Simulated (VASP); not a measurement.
# Native point defects of GaCo, part 3 of 7

Aim: formation energies of the vacancies and antisites of GaCo, in the two limits of its composition. The start is a cell from a database of measured crystal structures.

VASP 6.6.1, plane waves and PAW; the level of theory is named at each step.

So far. Step 2 (Relaxing the host crystal): The run ended after 3 ionic steps, 0.022 eV below its first step, once forces and stress met EDIFFG = -0.02. Step 3 (The perfect supercell): The host is treated as a metal, as its relaxation found a gap under 0.3 eV or none, and only the neutral defect is run.

### 4. Reference Co

This step: PBEsol, spin-polarised from a ferromagnetic start; plane waves and PAW (Co) (VASP 6.6.1).

System of this step: Co. The structure is hexagonal, space group P6_3/mmc (No. 194). Conventional cell: a = 2.510 Å, b = 2.510 Å, c = 4.071 Å, α = 90.00°, β = 90.00°, γ = 120.00°. Co has 12 Co at 2.50 to 2.51 Å nearest.

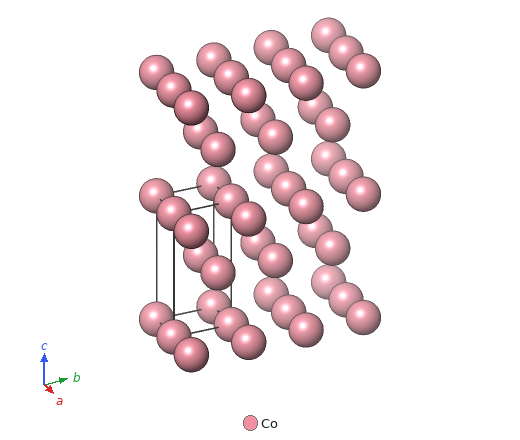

The cell of this step (cobalt pink). 2×3×2 cells are drawn. Some periodic images of atoms are drawn too.

The reference for Co is its crystal, relaxed at the cutoff of the large cell.

File INCAR:

```
SYSTEM = Co
PREC = Normal
ENCUT = 300
EDIFF = 1E-05
NELM = 120
ISMEAR = 1
SIGMA = 0.1
LREAL = Auto
ALGO = Fast
GGA = PS
NBANDS = 18
ISPIN = 2
MAGMOM = 1.7 1.7
LASPH = .TRUE.
LMAXMIX = 4
LORBIT = 11
LWAVE = .FALSE.
LCHARG = .FALSE.
KPAR = 8
IBRION = 2
NSW = 25
ISIF = 3
EDIFFG = -0.02
POTIM = 0.4
```

File POSCAR:

```
Co
1.0
    2.5100000000      0.0000000000      0.0000000000
   -1.2550000000      2.1737237635      0.0000000000
    0.0000000000      0.0000000000      4.0712200000
Co
2
Direct
    0.0000000000      0.0000000000      0.0000000000
    0.3333333333      0.6666666667      0.5000000000
```

File KPOINTS:

```
Automatic mesh
0
Gamma
12 12 7
0 0 0
```

Potentials, in the order of the species: Co (PBE family, release 64).

The run is started by

```sh
$ mpirun -np 8 vasp_std
```

What it wrote:

```text
[banner, memory and clock lines left out]
running    8 mpi-ranks, on    1 nodes
 distrk:  each k-point on    1 cores,    8 groups
 distr:  one band on    1 cores,    1 groups

 POSCAR found type information on POSCAR Co
 POSCAR found :  1 types and       2 ions
 [... a notice as in an earlier step ...]

|                                                                             |
|               ----> ADVICE to this user running VASP <----                  |
|                                                                             |
|     You have a (more or less) 'small supercell' and for smaller cells       |
|     it is recommended to use the reciprocal-space projection scheme!        |
|     The real-space optimization is not efficient for small cells and it     |
|     is also less accurate ...                                               |
|     Therefore, set LREAL=.FALSE. in the INCAR file.                         |
|                                                                             |

 [... a notice as in an earlier step ...]

 LDA part: xc-table for (Slater+PW92), standard interpolation
 POSCAR, INCAR and KPOINTS ok, starting setup
 FFT: planning ... GRIDC
 FFT: planning ... GRID_SOFT
 FFT: planning ... GRID
 WAVECAR not read
 entering main loop
       N       E                     dE             d eps       ncg     rms          rms(c)
DAV:   1     0.567715590812E+02    0.56772E+02   -0.53313E+03  5928   0.820E+02
DAV:   2    -0.158140764863E+02   -0.72586E+02   -0.65745E+02  5504   0.182E+02
DAV:   3    -0.179266733803E+02   -0.21126E+01   -0.20617E+01  6204   0.393E+01
DAV:   4    -0.179595657172E+02   -0.32892E-01   -0.32877E-01  6966   0.415E+00
DAV:   5    -0.179603134029E+02   -0.74769E-03   -0.74766E-03  6190   0.558E-01    0.152E+01
RMM:   6    -0.159602251324E+02    0.20001E+01   -0.10794E+01  5472   0.368E+01    0.807E+00
RMM:   7    -0.154556048159E+02    0.50462E+00   -0.13890E+00  5472   0.143E+01    0.405E+00
RMM:   8    -0.154282917146E+02    0.27313E-01   -0.29787E-02  5534   0.116E+00    0.173E+00
RMM:   9    -0.154142663683E+02    0.14025E-01   -0.86678E-03  5797   0.510E-01    0.567E-01
RMM:  10    -0.154142109277E+02    0.55441E-04   -0.12087E-03  5720   0.293E-01    0.342E-01
RMM:  11    -0.154140967543E+02    0.11417E-03   -0.50233E-04  5510   0.199E-01    0.460E-02
RMM:  12    -0.154140896136E+02    0.71408E-05   -0.19483E-04  5773   0.844E-02    0.320E-02
RMM:  13    -0.154140860987E+02    0.35149E-05   -0.26268E-05  4217   0.450E-02
   1 F= -.15414086E+02 E0= -.15413916E+02  d E =-.154141E+02  mag=     3.2797
 curvature:   0.00 expect dE= 0.000E+00 dE for cont linesearch  0.000E+00
 trial: gam= 0.00000 g(F)=  0.866E-47 g(S)=  0.286E+00 ort = 0.000E+00 (trialstep = 0.100E+01)
 search vector abs. value=  0.286E+00
 bond charge predicted
       N       E                     dE             d eps       ncg     rms          rms(c)
DAV:   1    -0.190345136993E+02   -0.36204E+01   -0.31074E+01  5750   0.917E+01    0.165E+01
RMM:   2    -0.159077958082E+02    0.31267E+01   -0.81388E+00  5472   0.344E+01    0.906E+00
RMM:   3    -0.155496536507E+02    0.35814E+00   -0.89977E-01  5477   0.115E+01    0.445E+00
RMM:   4    -0.154846900850E+02    0.64964E-01   -0.38964E-02  5650   0.150E+00    0.147E+00
RMM:   5    -0.154428417948E+02    0.41848E-01   -0.11084E-02  5762   0.836E-01    0.365E-01
RMM:   6    -0.154422534568E+02    0.58834E-03   -0.29454E-03  5589   0.603E-01    0.141E-01
RMM:   7    -0.154424342560E+02   -0.18080E-03   -0.12624E-03  6205   0.182E-01    0.772E-02
RMM:   8    -0.154424408071E+02   -0.65510E-05   -0.10098E-04  5304   0.614E-02    0.267E-02
RMM:   9    -0.154424403268E+02    0.48029E-06   -0.15826E-05  4050   0.254E-02
   2 F= -.15442440E+02 E0= -.15442904E+02  d E =-.283542E-01  mag=     2.9750
[...]
3 F= -.15492831E+02 E0= -.15492607E+02  d E =-.787449E-01  mag=     3.1021
[...]
4 F= -.15492747E+02 E0= -.15492530E+02  d E =-.786610E-01  mag=     3.1095
[...]
5 F= -.15492844E+02 E0= -.15492611E+02  d E =-.965098E-04  mag=     3.1093
[...]
6 F= -.15492845E+02 E0= -.15492602E+02  d E =-.981716E-04  mag=     3.1094
 curvature:  -0.75 expect dE=-0.245E-03 dE for cont linesearch -0.344E-05
 trial: gam= 0.13717 g(F)=  0.241E-46 g(S)=  0.328E-03 ort =-0.265E-04 (trialstep = 0.498E+00)
 search vector abs. value=  0.323E-03
 bond charge predicted
       N       E                     dE             d eps       ncg     rms          rms(c)
DAV:   1    -0.154939164812E+02   -0.10699E-02   -0.86022E-03  5788   0.162E+00    0.253E-01
RMM:   2    -0.154931029139E+02    0.81357E-03   -0.23873E-03  5472   0.574E-01    0.152E-01
RMM:   3    -0.154929653224E+02    0.13759E-03   -0.26253E-04  5425   0.191E-01    0.721E-02
RMM:   4    -0.154929508570E+02    0.14465E-04   -0.10479E-05  3454   0.254E-02    0.244E-02
RMM:   5    -0.154929427704E+02    0.80866E-05   -0.28673E-06  3202   0.127E-02
   7 F= -.15492943E+02 E0= -.15492694E+02  d E =-.975093E-04  mag=     3.1001
 trial-energy change:   -0.000098  1 .order   -0.000068   -0.000162    0.000026
 step:   0.4285(harm=  0.4285)  dis= 0.00000  next Energy=   -15.492915 (dE=-0.694E-04)
 reached required accuracy - stopping structural energy minimisation
```

It took 19 s on 8 MPI ranks of Intel Xeon 6975P-C (Granite Rapids), shared host; peak memory 0.95 GiB.

From OUTCAR (step 4):

```text
  LATTYP: Found a hexagonal cell.
 ALAT       =     2.5100000000
 C/A-ratio  =     1.6220000000

 Subroutine GETGRP returns: Found 24 space group operations
 (whereof 12 operations were pure point group operations)

The static configuration has the point symmetry D_3h.
 The point group associated with its full space group is D_6h.

 Found     76 irreducible k-points:

   k-points           NKPTS =     76   k-points in BZ     NKDIM =     76   number of bands    NBANDS=     18

   dimension x,y,z NGX =    12 NGY =   12 NGZ =   18
   dimension x,y,z NGXF=    24 NGYF=   24 NGZF=   36

   ENCUT  =  300.0 eV  22.05 Ry    4.70 a.u.   3.54  3.54  5.75*2*pi/ulx,y,z

   NELECT =      18.0000    total number of electrons

 E-fermi :  10.7901

 spin component 1
 k-point     1 :       0.0000    0.0000    0.0000
  band No.  band energies     occupation
    ...
      8       8.8874      1.00000
      9       8.8874      1.00000
     10      10.0998      1.00000
     11      10.0998      1.00000
     12      10.6732      1.03495
     13      17.6481      0.00000
     14      33.0942      0.00000
     15      36.1324      0.00000
     16      36.1324      0.00000
     17      36.3836      0.00000
    ...

 k-point     2 :       0.0833   -0.0000    0.0000
  band No.  band energies     occupation
    ...
      7       8.6243      1.00000
      8       8.7179      1.00000
      9       8.8097      1.00000
     10       9.2219      1.00000
     11      10.1335      1.00000
     12      11.8862     -0.00000
     13      17.6863      0.00000
     14      31.4092      0.00000
     15      33.8042      0.00000
     16      33.9245      0.00000
    ...

 k-point     3 :       0.1667   -0.0000    0.0000
  band No.  band energies     occupation
    ...
      7       8.6383      1.00000
      8       8.7055      1.00000
      9       8.8406      1.00000
     10       8.9278      1.00000
     11      10.2052      1.00000
     12      13.5567      0.00000
     13      17.8192      0.00000
     14      27.6013      0.00000
     15      31.4442      0.00000
     16      32.8396      0.00000
    ...

 k-point     4 :       0.2500   -0.0000    0.0000
  band No.  band energies     occupation
    ...
      7       8.6296      1.00000
      8       9.1408      1.00000
      9       9.1653      1.00000
     10       9.3642      1.00000
     11      10.2734      1.00000
     12      15.4243      0.00000
     13      18.0746      0.00000
     14      23.8453      0.00000
     15      29.2856      0.00000
     16      31.3932      0.00000
    ...

  Total        0.0016608      0.0016608      0.0348612     -0.0000000      0.0000000      0.0000000
  in kB        0.1289119      0.1289119      2.7059645     -0.0000000      0.0000000      0.0000000
  external PRESSURE =       0.9879294 kB  Pullay stress =       0.0000000 kB

  energy-cutoff  :      300.00
  volume of cell :       20.64
      direct lattice vectors                 reciprocal lattice vectors
     2.454680457 -0.000000000  0.000000000     0.407385001  0.235203840 -0.000000000
    -1.227340228  2.125815634 -0.000000000     0.000000000  0.470407680 -0.000000000
     0.000000000  0.000000000  3.955575870    -0.000000000  0.000000000  0.252807690

 POSITION                                       TOTAL-FORCE (eV/Angst)
 -----------------------------------------------------------------------------------
      2.45468      0.00000      3.95558        -0.000000      0.000000      0.000000
     -0.00000      1.41721      1.97779         0.000000     -0.000000      0.000000
 -----------------------------------------------------------------------------------
    total drift:                               -0.000000      0.000000     -0.000000

  FREE ENERGIE OF THE ION-ELECTRON SYSTEM (eV)
  ---------------------------------------------------
  free  energy   TOTEN  =       -15.4929427704 eV

  energy  without entropy=      -15.4921951611  energy(sigma->0) =      -15.49269357

 total charge
# of ion       s       p       d       tot
------------------------------------------
    1        0.510   0.570   7.283   8.363
    2        0.510   0.570   7.283   8.363
--------------------------------------------------
tot          1.020   1.140  14.565  16.726

 magnetization (x)
# of ion       s       p       d       tot
------------------------------------------
    1       -0.015  -0.051   1.623   1.556
    2       -0.015  -0.051   1.623   1.556
--------------------------------------------------
tot         -0.030  -0.102   3.245   3.113

[... 1 part as in an earlier step ...]

[... 11 further parts left out ...]
```

The magnetic state follows from one typed start and may not be the lowest. The run keeps the 24 symmetry operations of its start, so it cannot find a distortion of lower symmetry.

Step by step:

| step | energy less that of the first step (eV) | largest force (eV/Å) | pressure (GPa) | volume (Å³) |
| --- | --- | --- | --- | --- |
| 1 | 0.0000 | 0.0000 | -16.00 | 22.21 |
| 2 | -0.0284 | 0.0000 | 15.41 | 19.48 |
| 3 | -0.0787 | 0.0000 | 0.03 | 20.66 |
| 4 | -0.0787 | 0.0000 | -0.53 | 20.69 |
| 5 | -0.0788 | 0.0000 | -0.56 | 20.69 |
| 6 | -0.0788 | 0.0000 | -0.58 | 20.69 |
| 7 | -0.0789 | 0.0000 | 0.10 | 20.64 |

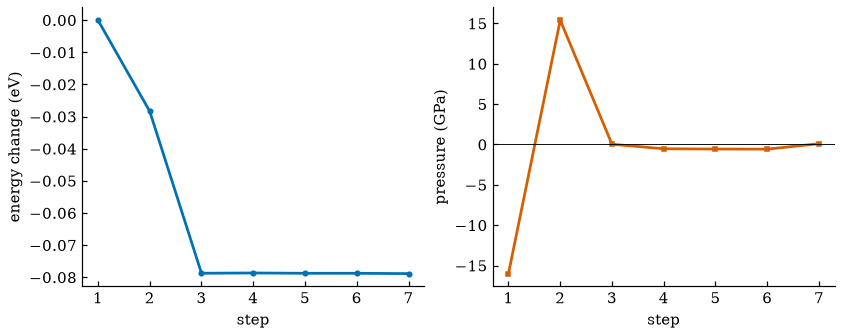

Energy and pressure along the relaxation.

| conventional cell, symmetrised | before | after | change |
| --- | --- | --- | --- |
| a (Å) | 2.510 | 2.455 | -2.2 % |
| b (Å) | 2.510 | 2.455 | -2.2 % |
| c (Å) | 4.071 | 3.956 | -2.8 % |
| volume (Å³/atom) | 11.11 | 10.32 | -7.1 % |

The relaxed structure:

```xyz
2
Lattice="2.4547 0.0000 0.0000 -1.2273 2.1258 0.0000 0.0000 0.0000 3.9556" Properties=species:S:1:pos:R:3 pbc="T T T"
Co    0.0000    0.0000    0.0000
Co    0.0000    1.4172    1.9778
```

Numbers from this step:

```
electronic cycles                                 : 47
electrons                                         : 18
free energy (TOTEN)                               : -15.49 eV
energy at zero smearing                           : -15.49 eV
Fermi energy                                      : 10.79 eV
moment of the cell, from the last line of the log : 3.1 μB
```

Spin moment in the PAW sphere by atom:

| atom | spin moment in the PAW sphere (μB) |
| --- | --- |
| Co1 | 1.56 |
| Co2 | 1.56 |

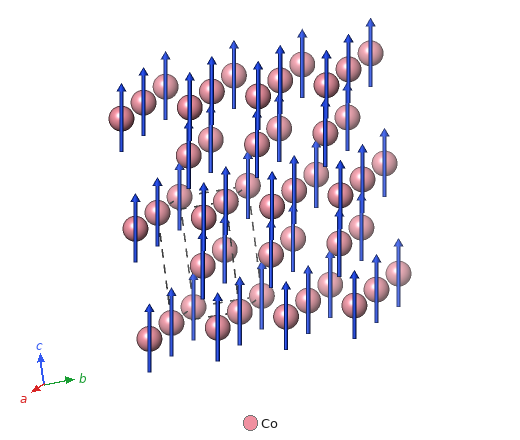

Spin moment in the PAW sphere as arrows, the longest 1.56 μB. Up and down stand for the sign. Arrows give size and sign along the axis of quantisation, drawn up and down the page. 2×3×2 cells are drawn. Some periodic images of atoms are drawn too.

The run ended after 7 ionic steps, 0.079 eV below its first step, once forces and stress met EDIFFG = -0.02.

Energy at zero smearing: -15.49269 eV.

### 5. Reference Ga

This step: PBEsol; plane waves and PAW (Ga) (VASP 6.6.1).

System of this step: Ga. Symmetry: Cmce, No. 64, orthorhombic system. The conventional cell has a = 4.432 Å, b = 7.598 Å, c = 4.556 Å, α = 90.00°, β = 90.00°, γ = 90.00°. Nearest to Ga lie 7 Ga at 2.49 to 2.75 Å.

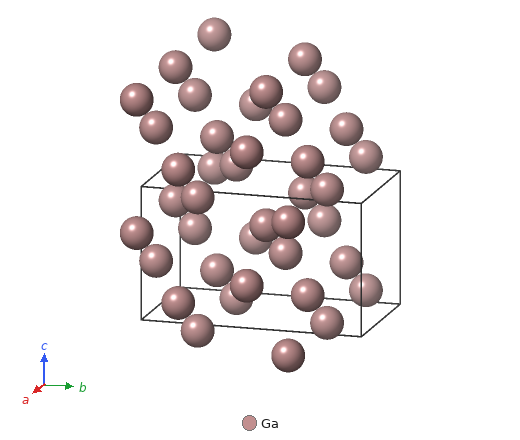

The cell of this step (gallium pink). 2×1×2 conventional cells are drawn. Some periodic images of atoms are drawn too.

The reference for Ga is its crystal, relaxed at the cutoff of the large cell.

INCAR, as its differences from that of step 4:

```diff
@@ -1,2 +1,2 @@
-SYSTEM = Co
+SYSTEM = Ga
 PREC = Normal
@@ -10,7 +10,3 @@
 GGA = PS
-NBANDS = 18
-ISPIN = 2
-MAGMOM = 1.7 1.7
-LASPH = .TRUE.
-LMAXMIX = 4
+NBANDS = 12
 LORBIT = 11
```

File POSCAR:

```
Ga
1.0
    2.2160233304     -3.7989918401      0.0000000000
    2.2160233304      3.7989918401      0.0000000000
    0.0000000000      0.0000000000      4.5555035300
Ga
4
Direct
    0.6556957200      0.3443042800      0.4154013900
    0.8443042800      0.1556957200      0.9154013900
    0.3443042800      0.6556957200      0.5845986100
    0.1556957200      0.8443042800      0.0845986100
```

File KPOINTS:

```
Automatic mesh
0
Gamma
7 7 6
0 0 0
```

The projector-augmented-wave data sets are Ga (PBE family, release 64).

The run is started by

```sh
$ mpirun -np 8 vasp_std
```

What it wrote:

```text
[banner, memory and clock lines left out]
running    8 mpi-ranks, on    1 nodes
 distrk:  each k-point on    1 cores,    8 groups
 distr:  one band on    1 cores,    1 groups

 POSCAR found type information on POSCAR Ga
 POSCAR found :  1 types and       4 ions
 [... a notice as in an earlier step ...]

 [... a notice as in an earlier step ...]

 [... a notice as in an earlier step ...]

 LDA part: xc-table for (Slater+PW92), standard interpolation
 POSCAR, INCAR and KPOINTS ok, starting setup
 FFT: planning ... GRIDC
 FFT: planning ... GRID_SOFT
 FFT: planning ... GRID
 WAVECAR not read
 entering main loop
       N       E                     dE             d eps       ncg     rms          rms(c)
DAV:   1     0.129029999405E+02    0.12903E+02   -0.30464E+03  1536   0.502E+02
DAV:   2    -0.125612814417E+02   -0.25464E+02   -0.24473E+02  1924   0.848E+01
DAV:   3    -0.135082525627E+02   -0.94697E+00   -0.93659E+00  2036   0.166E+01
DAV:   4    -0.135137355093E+02   -0.54829E-02   -0.54800E-02  1780   0.115E+00
DAV:   5    -0.135137573699E+02   -0.21861E-04   -0.21856E-04  1964   0.611E-02    0.522E+00
RMM:   6    -0.134142920802E+02    0.99465E-01   -0.10145E-02  1536   0.926E-01    0.304E+00
RMM:   7    -0.133504521175E+02    0.63840E-01   -0.28806E-02  1536   0.148E+00    0.236E-01
RMM:   8    -0.133505136659E+02   -0.61548E-04   -0.11524E-03  1536   0.252E-01    0.330E-02
RMM:   9    -0.133505192231E+02   -0.55572E-05   -0.81218E-05  1513   0.568E-02
   1 F= -.13350519E+02 E0= -.13350449E+02  d E =-.133505E+02
 curvature:   0.00 expect dE= 0.000E+00 dE for cont linesearch  0.000E+00
 trial: gam= 0.00000 g(F)=  0.276E-04 g(S)=  0.693E-03 ort = 0.000E+00 (trialstep = 0.100E+01)
 search vector abs. value=  0.721E-03
 bond charge predicted
       N       E                     dE             d eps       ncg     rms          rms(c)
DAV:   1    -0.133510857075E+02   -0.57204E-03   -0.44093E-03  1924   0.341E-01    0.573E-02
RMM:   2    -0.133509849510E+02    0.10076E-03   -0.13377E-04  1535   0.701E-02    0.316E-02
RMM:   3    -0.133509353373E+02    0.49614E-04   -0.70186E-05  1536   0.435E-02    0.528E-03
RMM:   4    -0.133509348745E+02    0.46274E-06   -0.44712E-06   950   0.126E-02
   2 F= -.13350935E+02 E0= -.13350849E+02  d E =-.415651E-03
 trial-energy change:   -0.000416  1 .order   -0.000430   -0.000721   -0.000138
 step:   1.2375(harm=  1.2375)  dis= 0.00053  next Energy=   -13.350965 (dE=-0.446E-03)
 reached required accuracy - stopping structural energy minimisation
```

It took 3 s on 8 MPI ranks; peak memory 0.97 GiB; 16 s of CPU time.

OUTCAR, selected parts (step 5):

```text
   k-points           NKPTS =     64   k-points in BZ     NKDIM =     64   number of bands    NBANDS=     12

   ENCUT  =  300.0 eV  22.05 Ry    4.70 a.u.   6.21  6.21  6.43*2*pi/ulx,y,z

   NELECT =      12.0000    total number of electrons

 E-fermi :   2.3482

 k-point     1 :       0.0000    0.0000    0.0000
  band No.  band energies     occupation
    ...
      2      -2.0681      2.00000
      3      -1.6701      2.00000
      4       0.6057      2.00000
      5       0.8432      2.00000
      6       1.5326      2.00000
      7       3.2771     -0.00000
      8       3.2869     -0.00000
      9       3.4252     -0.00000
     10       7.5496      0.00000
     11       7.6974      0.00000
    ...

  Total       -0.0023205      0.0527289     -0.0295789      0.0000000      0.0000000      0.0000000
  in kB       -0.0482887      1.0972463     -0.6155131      0.0000000      0.0000000      0.0000000
  external PRESSURE =       0.1444815 kB  Pullay stress =       0.0000000 kB

 POSITION                                       TOTAL-FORCE (eV/Angst)
 -----------------------------------------------------------------------------------
      2.21797     -1.18535      1.89368         0.000000      0.011547      0.010169
      2.21797     -2.62265      4.17267         0.000000     -0.011547      0.010169
      2.21797      1.18535      2.66430         0.000000     -0.011547     -0.010169
      2.21797      2.62265      0.38531         0.000000      0.011547     -0.010169
 -----------------------------------------------------------------------------------
    total drift:                                0.000000      0.000000      0.000000

  FREE ENERGIE OF THE ION-ELECTRON SYSTEM (eV)
  ---------------------------------------------------
  free  energy   TOTEN  =       -13.3509348745 eV

  energy  without entropy=      -13.3506766189  energy(sigma->0) =      -13.35084879

[... 1 part as in an earlier step ...]

[... 15 further parts left out ...]
```

CONTCAR:

```
Ga
   1.00000000000000
     2.2179712749793499   -3.8079991360881214   -0.0000000000000000
     2.2179712749793499    3.8079991360881214    0.0000000000000000
     0.0000000000000000    0.0000000000000000    4.5579803267270664
  Ga
     4
Direct
     0.6556390650053185    0.3443609349946814    0.4154638591426942
     0.8443609349946815    0.1556390650053186    0.9154638591426942
     0.3443609349946814    0.6556390650053185    0.5845361408573058
     0.1556390650053186    0.8443609349946815    0.0845361408573057
```

The run keeps the 8 symmetry operations of its start, so it cannot find a distortion of lower symmetry.

Relaxation path:

| step | energy less that of the first step (eV) | largest force (eV/Å) | pressure (GPa) | volume (Å³) |
| --- | --- | --- | --- | --- |
| 1 | 0.0000 | 0.0134 | 0.27 | 76.70 |
| 2 | -0.0004 | 0.0154 | 0.01 | 76.99 |

| conventional cell, symmetrised | before | after | change |
| --- | --- | --- | --- |
| a (Å) | 4.432 | 4.436 | +0.1 % |
| b (Å) | 7.598 | 7.616 | +0.2 % |
| c (Å) | 4.556 | 4.558 | +0.1 % |
| volume (Å³/atom) | 19.18 | 19.25 | +0.4 % |

The relaxed structure:

```xyz
4
Lattice="2.2180 -3.8080 0.0000 2.2180 3.8080 0.0000 0.0000 0.0000 4.5580" Properties=species:S:1:pos:R:3 pbc="T T T"
Ga    2.2180   -1.1853    1.8937
Ga    2.2180   -2.6227    4.1727
Ga    2.2180    1.1853    2.6643
Ga    2.2180    2.6227    0.3853
```

This step gave:

- electronic cycles: 13
- electrons: 12
- free energy (TOTEN): -13.35 eV
- energy at zero smearing: -13.35 eV
- Fermi energy: 2.348 eV

The run ended after 2 ionic steps, 0.000 eV below its first step, once forces and stress met EDIFFG = -0.02.

Energy at zero smearing: -13.35085 eV.

[end of part 3 of 7]

[Lines on the potential files, build, host, timing and source positions are cut from VASP's logs without a mark.]

[Logs are printed without paths, hosts, clocks, repeated set-up lines and the standing remarks that a program may print on its own settings, such as how far it seeks lower states.]

[Hosts, paths, dates, database ids (printed as entryN), source tags and the programs' standing remarks are cut or masked in the printed files.]

[Runs that stopped without an error message from VASP are left out.]

[In band tables of VASP the shares of atoms and orbitals are scaled to a sum of 1 inside the atoms' spheres.]
